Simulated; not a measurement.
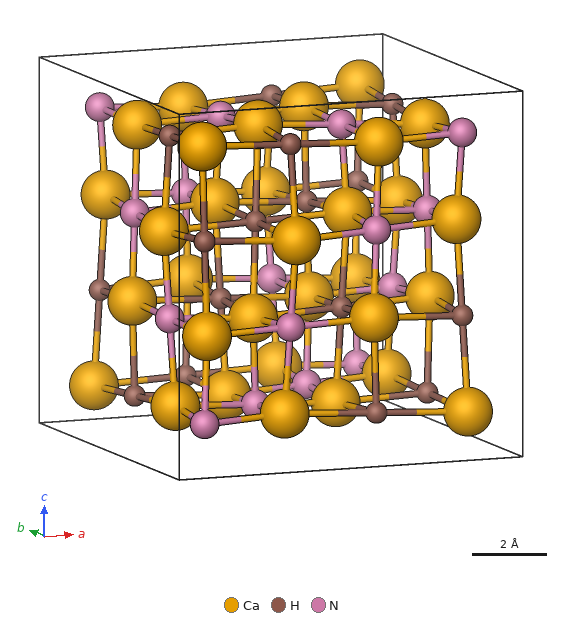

**Figure 1.** The input geometry (ball-and-stick view of the cell 4 times as large as that of the calculation, set on its symmetry axes, seen slightly off an axis). Near neighbours in the crystal (not all of them lie inside the picture): Ca has 3 H at 2.65 Å and 3 N at 2.41 Å; H has 6 Ca at 2.65 Å; N has 6 Ca at 2.41 Å.

# Field-gradient calculation, with input and output: Ca2HN

- system: Ca2HN (16 atoms in the cell)
- method: DFT, PBE, plane waves, PAW, no spin polarisation

The structure derives from a Materials Project entry.

### Input file
```yaml
crystal:
  lattice:
    - [0.0, 5.0441211402, 5.0441211402]
    - [5.0441211402, 0.0, 5.0441211402]
    - [5.0441211402, 5.0441211402, 0.0]
  atoms:
    - { symbol: Ca, position: [0.88696276, 0.33911172, 0.88696276] }
    - { symbol: Ca, position: [0.36303724, 0.36303724, 0.91088828] }
    - { symbol: Ca, position: [0.36303724, 0.36303724, 0.36303724] }
    - { symbol: Ca, position: [0.91088828, 0.36303724, 0.36303724] }
    - { symbol: Ca, position: [0.88696276, 0.88696276, 0.88696276] }
    - { symbol: Ca, position: [0.33911172, 0.88696276, 0.88696276] }
    - { symbol: Ca, position: [0.88696276, 0.88696276, 0.33911172] }
    - { symbol: Ca, position: [0.36303724, 0.91088828, 0.36303724] }
    - { symbol: H, position: [0.625, 0.625, 0.625] }
    - { symbol: H, position: [0.125, 0.625, 0.625] }
    - { symbol: H, position: [0.625, 0.625, 0.125] }
    - { symbol: H, position: [0.625, 0.125, 0.625] }
    - { symbol: "N", position: [0.125, 0.125, 0.125] }
    - { symbol: "N", position: [0.625, 0.125, 0.125] }
    - { symbol: "N", position: [0.125, 0.125, 0.625] }
    - { symbol: "N", position: [0.125, 0.625, 0.125] }
kpoints:
  mp_grid: { grid: [5, 5, 5] }
scf:
  occupations: { method: methfessel_paxton, width: 0.025 }
hamiltonian:
  xc: pbe
  pseudopotentials: { kind: paw }
output:
  forces: true
  stress: true
  populations: true
  efg:
    quadrupole_moments_barn: { Ca: -0.0408, H: 0.00285783, "N": 0.02044 }
    contact_densities: true
```

Machine: 1 thread of Arm Neoverse V1, 24 GiB of memory available, shared host.

Launch command:
```bash
dft run input.yaml --threads 1 --pin off --max-ram 2560MiB --backend cpu --events-out ev --progress --plain --runs-dir out
```

### What the program printed
```
Engine: dft, aarch64-unknown-linux-gnu
Pseudopotentials: kind: paw
Pseudopotential: Ca, paw, valence charge 10, recommended cutoff 420 eV (normal), Ca.paw
Pseudopotential: H, paw, valence charge 1, recommended cutoff 420 eV (normal), H.paw
Pseudopotential: N, paw, valence charge 5, recommended cutoff 420 eV (normal), N.paw
Functional definition: PBE
  parameter kappa = 0.804
  parameter beta = 0.06672455060314922
  exchange = pbe_x(kappa = kappa, mu = beta*pi^2/3)
  correlation = pbe_c(beta = beta)
Crystal: 16 atoms, lattice volume = 256.677 Å³
Basis set: ecut = 420 eV, 5029 PW (Γ), exchange–correlation on 96×96×96 points (8 copies of the dense FFT grid, shifted against one another)
Bands: 68, of which v1, the nominal top of the filled ones, is band 52 counted from 1 (51 counted from 0)
Symmetry: 48 space group operations
Space group: Fd-3m (ITA 227), of the structure as read, at distance tolerance 6.4e-5 Å
k-points: 10 of 125
Non-local potential: Ca, projectors of the file, l = 0: 3, l = 1: 2, l = 2: 2
Non-local potential: H, projectors of the file, l = 0: 2, l = 1: 1
Non-local potential: N, projectors of the file, l = 0: 2, l = 1: 2, l = 2: 1
PAW form: soft (Blöchl's): semilocal exchange-correlation on the pseudo side does not see the compensation charge
PAW one-centre angular grid: Ca, 110 points (default); XC on 64 Gauss nodes
PAW one-centre angular grid: H, 110 points (default); XC on 64 Gauss nodes
PAW one-centre angular grid: N, 110 points (default); XC on 64 Gauss nodes
Initial density: superposition of atomic densities (neutral atoms: chi_scale 0, normalization atom), corrected by the library's trained network
Initial wavefunctions: pseudopotential atomic-orbital guess
Functional: x = pbe(κ = 0.804, μ = 0.2195149727645171), c = pbe(β = 0.06672455060314922)
SCF iter   1: F=—  HF=-16146.981578 eV  |F-HF|=—  |Δ(HF+E_count)|=         —  Δρ=2.11e-3  dr2=1.97e-2  ethr=1.77e-3  ⟨swp⟩=8.5  Hψ=3217  notcnv=0  defer=28
preconditioner: auto → Resta (q_TF=auto, 2.347 Å⁻¹)  ε∞=2.8  [insulator: Δε(μ)=1.578 eV  Ē_g=16.349 eV  σ=0.025 eV  W_gap=1.00  n_scr=58 (ndim 8)  ℏωp=21.7 eV  f_vac=0.000  D(μ)=0.00/eV (n_scr^D=0)  ε∞_Penn≈2.8]
SCF iter   2: F=—  HF=-16146.979659 eV  |F-HF|=—  |Δ(HF+E_count)|=   1.92e-3  S|Δr|=    0.00e0  Δρ=1.06e-3  dr2=2.80e-3  ethr=1.90e-5  ⟨swp⟩=2.0  Hψ=1037  notcnv=0  defer=101
SCF iter   3: F=—  HF=-16146.979552 eV  |F-HF|=—  |Δ(HF+E_count)|=   1.07e-4  S|Δr|=    0.00e0  Δρ=4.17e-4  dr2=7.54e-4  ethr=2.69e-6  ⟨swp⟩=2.0  Hψ=775  notcnv=0  defer=101
SCF iter   4: F=—  HF=-16146.979688 eV  |F-HF|=—  |Δ(HF+E_count)|=   1.37e-4  S|Δr|=    0.00e0  Δρ=1.83e-4  dr2=1.35e-4  ethr=7.25e-7  ⟨swp⟩=2.0  Hψ=708  notcnv=0  defer=101
SCF iter   5: F=—  HF=-16146.979757 eV  |F-HF|=—  |Δ(HF+E_count)|=   6.86e-5  S|Δr|=    0.00e0  Δρ=4.89e-5  dr2=9.44e-6  ethr=1.30e-7  ⟨swp⟩=2.0  Hψ=692  notcnv=0  defer=101
SCF iter   6: F=—  HF=-16146.979419 eV  |F-HF|=—  |Δ(HF+E_count)|=   3.38e-4  S|Δr|=    0.00e0  Δρ=7.59e-6  dr2=2.43e-7  ethr=9.07e-9  ⟨swp⟩=2.0  Hψ=727  notcnv=0  defer=101
SCF iter   7: F=-16146.979419 eV  HF=-16146.979419 eV  |F-HF|=1.28e-9  |Δ(HF+E_count)|=   2.05e-7  S|Δr|=    0.00e0  Δρ=1.74e-6  dr2=1.06e-8  ethr=9.62e-11  ⟨swp⟩=14.4  Hψ=3718  notcnv=0
SCF 1 converged in 7 iterations: F = -16146.979419 eV  dr2 = 1.06e-8
  greatest PAW one-centre occupation: 0.995 electrons in one spin orbital (limit 2), on the Ca atom at site 7 (counted from 0), in its partial waves of l = 0
```

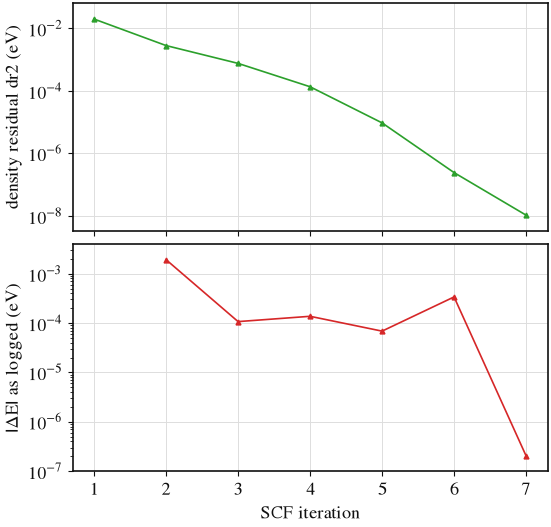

**Figure 2.** Convergence of the self-consistent field: density residual dr2 and size of the energy change against the SCF iteration. The residual falls at every step.

```
SCF converged after 7 iterations
Stability not checked: this state was not tested for a lower state beside it, because cold or Methfessel-Paxton smearing, or corrected tetrahedra, fill the levels in a way that the test cannot read (fill_not_monotonic; see scf.lower_state_search)
Free energy (F): -16146.979419 eV
Harris-Foulkes:  -16146.979419 eV  (|F-HF|=1.28e-9)
Internal energy: -16146.979419 eV  (E = F + TS)
E sigma→0 (E₀):  -16146.979419 eV
Fermi energy:    7.410200 eV
Step filling:    the computed levels leave a gap of 1.6601 eV = 66.4 smearing widths at the electron count; against every level under it full and every level over it empty, smearing changes F+E_penalty+E_count by +0.00e0 meV and its σ→0 estimate by +0.00e0 meV
--- Per-component energies (eV) ---
  E_band       = -1023.624523
  E_kinetic    = 2808.959341
  E_local      = -7123.027757  (includes V_loc(G=0)·N_el)
  E_nonlocal   = 697.312787
  E_hartree    = 2459.579098
  E_xc         = -1382.998826
  E_vxc        = -1733.122956  (∫ρ·V_xc dr)
  E_paw        = -7376.046758  (= ΣΔE_a)
  E_vpaw       = -592.898386  (= ΣTr[D̂ρ^β])
  E_aug_tail   = -0.004161  (compensation charges beyond the density's cutoff)
  E_ewald      = -6230.753142
  E_smearing   = -0.000000  (= −TS)
  E_closure    = 0.000000  (closes the sum)
  Σ components = -16146.979419   (vs F -16146.979419, Δ=0.00e0)
--- Forces (eV/Å), atoms counted from 1 ---
  atom   1  Ca     0.01152101    -0.01152101     0.01152101
  atom   2  Ca    -0.01152101    -0.01152101     0.01152101
  atom   3  Ca     0.01152101     0.01152101     0.01152101
  atom   4  Ca     0.01152101    -0.01152101    -0.01152101
  atom   5  Ca    -0.01152101    -0.01152101    -0.01152101
  atom   6  Ca    -0.01152101     0.01152101     0.01152101
  atom   7  Ca     0.01152101     0.01152101    -0.01152101
  atom   8  Ca    -0.01152101     0.01152101    -0.01152101
  atom   9  H     -0.00000000    -0.00000000     0.00000000
  atom  10  H      0.00000000     0.00000000    -0.00000000
  atom  11  H     -0.00000000     0.00000000    -0.00000000
  atom  12  H     -0.00000000    -0.00000000     0.00000000
  atom  13  N      0.00000000    -0.00000000    -0.00000000
  atom  14  N      0.00000000     0.00000000     0.00000000
  atom  15  N      0.00000000    -0.00000000     0.00000000
  atom  16  N      0.00000000    -0.00000000    -0.00000000
  max |Σ_I F_I| component: 6.94e-18 eV/Å
--- Stress (GPa, compression-positive) ---
        0.310032       0.000000      -0.000000
        0.000000       0.310032       0.000000
       -0.000000      -0.000000       0.310032
  P = ⅓ Tr σ = 0.3100 GPa (3.100 kbar)
--- PAW observables at the nuclei: V_zz in 10²¹ V/m², potentials from the cell's mean, atoms counted from 1 ---
  atom   1  Ca V_zz =    +2.777685   η = 0.0000   by run symmetry: allowed   C_q = -2.7403 MHz
            electrostatic potential = -2214.501008 V   contact ρ = 41255.521071 e/Å³
  atom   2  Ca V_zz =    +2.777685   η = 0.0000   by run symmetry: allowed   C_q = -2.7403 MHz
            electrostatic potential = -2214.501008 V   contact ρ = 41255.521071 e/Å³
  atom   3  Ca V_zz =    +2.777685   η = 0.0000   by run symmetry: allowed   C_q = -2.7403 MHz
            electrostatic potential = -2214.501008 V   contact ρ = 41255.521071 e/Å³
  atom   4  Ca V_zz =    +2.777685   η = 0.0000   by run symmetry: allowed   C_q = -2.7403 MHz
            electrostatic potential = -2214.501008 V   contact ρ = 41255.521071 e/Å³
  atom   5  Ca V_zz =    +2.777685   η = 0.0000   by run symmetry: allowed   C_q = -2.7403 MHz
            electrostatic potential = -2214.501008 V   contact ρ = 41255.521071 e/Å³
  atom   6  Ca V_zz =    +2.777685   η = 0.0000   by run symmetry: allowed   C_q = -2.7403 MHz
            electrostatic potential = -2214.501008 V   contact ρ = 41255.521071 e/Å³
  atom   7  Ca V_zz =    +2.777685   η = 0.0000   by run symmetry: allowed   C_q = -2.7403 MHz
            electrostatic potential = -2214.501008 V   contact ρ = 41255.521071 e/Å³
  atom   8  Ca V_zz =    +2.777685   η = 0.0000   by run symmetry: allowed   C_q = -2.7403 MHz
            electrostatic potential = -2214.501008 V   contact ρ = 41255.521071 e/Å³
  atom   9  H  V_zz =    -0.010398   η = 0.0000   by run symmetry: allowed   C_q = -0.0007 MHz
            electrostatic potential = -42.115289 V   contact ρ = 2.672633 e/Å³
  atom  10  H  V_zz =    -0.010398   η = 0.0000   by run symmetry: allowed   C_q = -0.0007 MHz
            electrostatic potential = -42.115289 V   contact ρ = 2.672633 e/Å³
  atom  11  H  V_zz =    -0.010398   η = 0.0000   by run symmetry: allowed   C_q = -0.0007 MHz
            electrostatic potential = -42.115289 V   contact ρ = 2.672633 e/Å³
  atom  12  H  V_zz =    -0.010398   η = 0.0000   by run symmetry: allowed   C_q = -0.0007 MHz
            electrostatic potential = -42.115289 V   contact ρ = 2.672633 e/Å³
  atom  13  N  V_zz =    -0.974995   η = 0.0000   by run symmetry: allowed   C_q = -0.4819 MHz
            electrostatic potential = -515.029843 V   contact ρ = 1415.659534 e/Å³
  atom  14  N  V_zz =    -0.974995   η = 0.0000   by run symmetry: allowed   C_q = -0.4819 MHz
            electrostatic potential = -515.029843 V   contact ρ = 1415.659534 e/Å³
  atom  15  N  V_zz =    -0.974995   η = 0.0000   by run symmetry: allowed   C_q = -0.4819 MHz
            electrostatic potential = -515.029843 V   contact ρ = 1415.659534 e/Å³
  atom  16  N  V_zz =    -0.974995   η = 0.0000   by run symmetry: allowed   C_q = -0.4819 MHz
            electrostatic potential = -515.029843 V   contact ρ = 1415.659534 e/Å³
--- Band table (eV; the first three rows and the last of 10) ---
  k-point 0: bands = ["-32.3970", "-32.3443", "-32.3202", "-32.3202", "-32.3202", "-32.3038", "-32.3038", "-32.3038", "-13.8856", "-13.7926", "-13.7674", "-13.7674", "-13.7674", "-13.6142", "-13.6142", "-13.4614", "-13.4614", "-13.4614", "-13.3416", "-13.3416", "-13.3416", "-13.3174", "-13.3174", "-13.3174", "-13.2849", "-13.2849", "-13.2393", "-13.2393", "-13.2393", "-13.2339", "-13.2339", "-13.2339", "-4.3568", "-4.0116", "-4.0116", "-4.0116", "2.6166", "3.8389", "3.8389", "3.8389", "4.9506", "4.9506", "4.9506", "5.0370", "6.1195", "6.1195", "6.4134", "6.4134", "6.4134", "6.5397", "6.5397", "6.5397", "8.2398", "9.0487", "9.1738", "9.1738", "10.0762", "10.0762", "10.9671", "10.9671", "10.9671", "11.4766", "11.4766", "11.4766", "12.6246", "12.6756", "12.6756", "12.6756"]
  k-point 1: bands = ["-32.3925", "-32.3469", "-32.3226", "-32.3186", "-32.3186", "-32.3053", "-32.3053", "-32.3034", "-13.8667", "-13.7926", "-13.7506", "-13.7506", "-13.7234", "-13.5963", "-13.5963", "-13.4790", "-13.4627", "-13.4627", "-13.3571", "-13.3571", "-13.3365", "-13.3332", "-13.3233", "-13.3233", "-13.2911", "-13.2911", "-13.2677", "-13.2499", "-13.2499", "-13.2479", "-13.2322", "-13.2322", "-4.3198", "-4.0264", "-4.0091", "-4.0091", "2.5899", "3.5907", "3.8001", "3.8001", "5.1265", "5.1307", "5.1307", "5.3442", "6.0975", "6.0975", "6.3632", "6.4079", "6.4079", "6.4683", "6.4683", "6.5549", "8.3290", "9.0448", "9.2660", "9.2660", "10.0512", "10.0512", "10.7409", "10.7970", "10.7970", "11.1717", "11.5468", "11.5468", "12.3527", "12.3527", "12.3937", "12.3978"]
  k-point 2: bands = ["-32.3825", "-32.3548", "-32.3251", "-32.3145", "-32.3145", "-32.3095", "-32.3095", "-32.3031", "-13.8274", "-13.7913", "-13.7182", "-13.7182", "-13.6248", "-13.5660", "-13.5660", "-13.5291", "-13.4626", "-13.4626", "-13.3863", "-13.3863", "-13.3861", "-13.3356", "-13.3356", "-13.3197", "-13.3137", "-13.3127", "-13.3127", "-13.2677", "-13.2483", "-13.2483", "-13.2384", "-13.2384", "-4.2457", "-4.0646", "-4.0049", "-4.0049", "2.5519", "3.3181", "3.7508", "3.7508", "5.3193", "5.5261", "5.5261", "5.8921", "5.9721", "5.9721", "6.2320", "6.2711", "6.2711", "6.4532", "6.4532", "6.5798", "8.4197", "9.2170", "9.4104", "9.4104", "10.0727", "10.0753", "10.0753", "10.4951", "10.4951", "10.7902", "11.6763", "11.6763", "11.9171", "11.9171", "12.0914", "12.1751"]
  k-point 9: bands = ["-32.3735", "-32.3604", "-32.3255", "-32.3207", "-32.3119", "-32.3111", "-32.3054", "-32.3052", "-13.8015", "-13.7848", "-13.6876", "-13.6780", "-13.5962", "-13.5417", "-13.5240", "-13.5131", "-13.4938", "-13.4832", "-13.4526", "-13.4276", "-13.3843", "-13.3572", "-13.3449", "-13.3288", "-13.3055", "-13.2982", "-13.2886", "-13.2860", "-13.2693", "-13.2583", "-13.2560", "-13.2483", "-4.1863", "-4.1061", "-4.0039", "-4.0034", "2.7520", "3.0967", "3.7382", "3.7582", "5.4635", "5.5939", "5.7710", "5.8525", "5.9348", "6.0320", "6.0786", "6.1202", "6.3067", "6.4263", "6.4298", "6.4361", "8.9287", "9.0568", "9.5522", "9.6183", "9.7240", "10.0719", "10.2031", "10.2812", "10.4633", "10.5565", "11.2137", "11.2716", "11.6908", "11.9250", "12.2174", "12.3547"]
--- Löwdin populations: 16 sites ---
  site symbol       q [e]
     0     Ca      8.4780
     1     Ca      8.4780
     2     Ca      8.4780
     3     Ca      8.4780
     4     Ca      8.4780
     5     Ca      8.4780
     6     Ca      8.4780
     7     Ca      8.4780
     8      H      1.6229
     9      H      1.6229
    10      H      1.6229
    11      H      1.6229
    12      N      6.7357
    13      N      6.7357
    14      N      6.7357
    15      N      6.7357
  spilling = 0.026360 (of n_electrons = 104.000000)
```

### Results in brief

- outcome: converged
- space group (tolerance 0.01 Å): Fd-3m (227)
- electrons treated: 104
- free energy: −16146.9794 eV
- Fermi energy: 7.410 eV
- gap on the k-point mesh: 1.66 eV
- pressure: 0.31 GPa
- field gradient V_zz (10²¹ V/m²): Ca 2.78, Ca 2.78, Ca 2.78, Ca 2.78, Ca 2.78, Ca 2.78, Ca 2.78, Ca 2.78 (the first 8 of 16 sites)
- largest force (length of the vector): 0.020 eV/Å
- wall time: 15 s
- peak memory: 0.54 GiB

### Remarks

Settings chosen away from the usual ones: scf.occupations.method = "methfessel_paxton", scf.occupations.width = 0.025.
